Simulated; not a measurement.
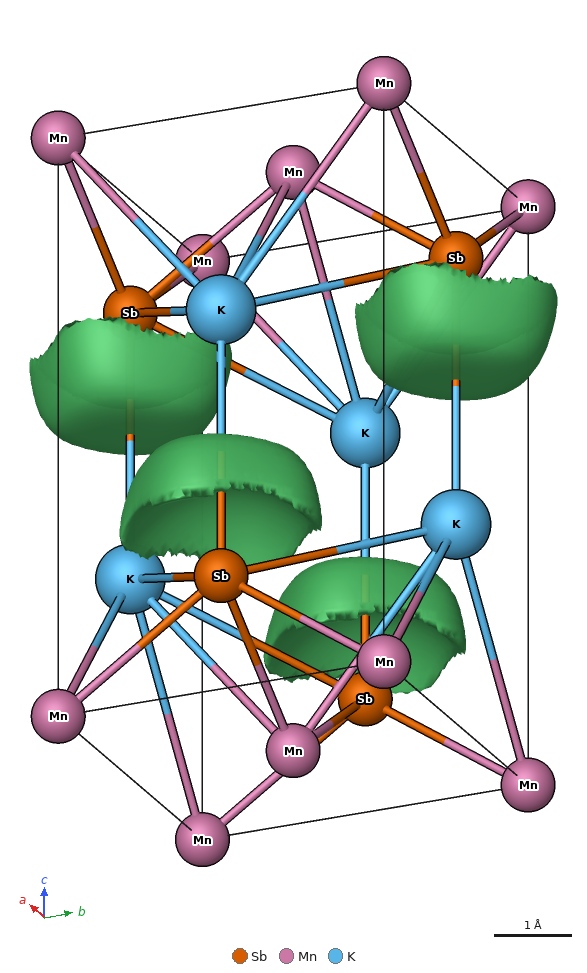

*KMnSb. Isosurface of the ELF at 0.65 (green), seen at an oblique angle. Core shells and regions of very low density are left out. Sticks mark near contacts.*

Space group P4/nmm; the SCF solution may not be the lowest one; the program warned that another magnetic order may lie lower; spin-polarised.

Computed with an electronic-structure code, Kohn-Sham DFT of a periodic cell, PBE, built-in PAW.

In a PAW calculation such maps are meaningful between the atoms, not at the nuclei.

**What do the ELF domains correspond to?**

The ELF exceeds this value in two lobes of the valence shell of Sb pointing towards K, counted in one cell of 6 atoms. Regions shared between cells count once.

Values along the shortest contacts:
Mn–Sb (2.83 Å): the ELF reaches about 0.55 near the midpoint. K–Sb (3.51 Å): the ELF peaks at about 0.60 in the valence shell of Sb, 1.4 Å from its nucleus, and drops to about 0.05 between the two atoms; no localised pair shows between them.

**Which magnetic arrangement did the calculation end in?**

Parallel moments (a ferromagnetic arrangement) in this solution; site moments Mn: +4.1 μB (×2) in one cell of 6 atoms.

Timing: the PBE single point behind this (6 atoms in its input) needed 31 s of wall time on 2 threads of Arm Neoverse V1, with a peak memory of 0.72 GiB. The command was `dft run input.yaml --threads 2 --pin off --max-ram 5120MiB --backend cpu --events-out ev --progress --plain --runs-dir out`. The host was shared, and the program was a development build.
